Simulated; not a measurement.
# Relaxation around La on the Sr site in SrO

La on the Sr site in SrO, a crystal with space group Fm3̄m: charge state −1, in a supercell of 54 atoms. The atoms were relaxed with r²SCAN.

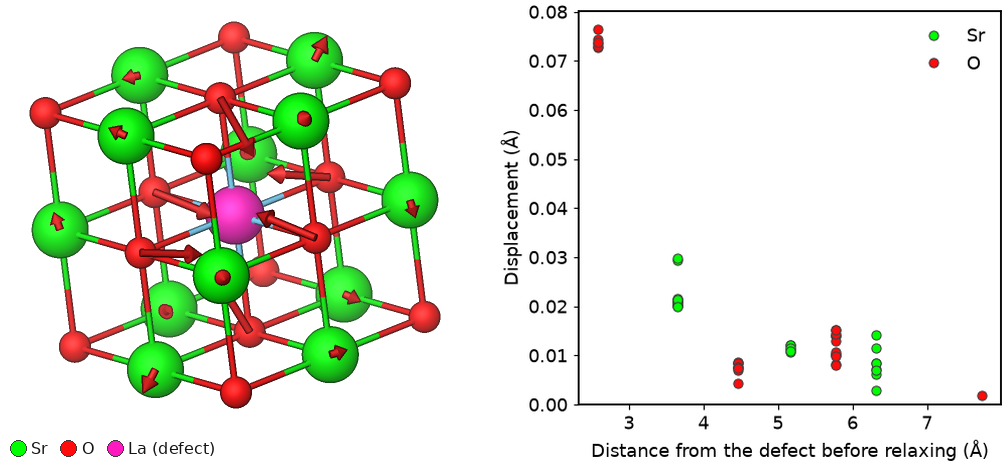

Left: the surroundings of the defect before relaxing, with arrows 20 times as long as the displacements. Right: how far each other atom moves.

The nearest neighbours of the La atom are six O. Their distance from it shrinks from 2.58 to 2.51 Å on average. The largest displacement of another atom is 0.08 Å; beyond 5.5 Å, half the shortest distance between a defect and its periodic image, no atom moves by more than 0.02 Å.

Measured cost: 2.3 min on 8 threads of Arm Neoverse V1, shared host (relaxation of atoms, r2SCAN, Sr26LaO27, 54 atoms, charge -1, k-mesh 1×1×1, cutoff 500 eV).
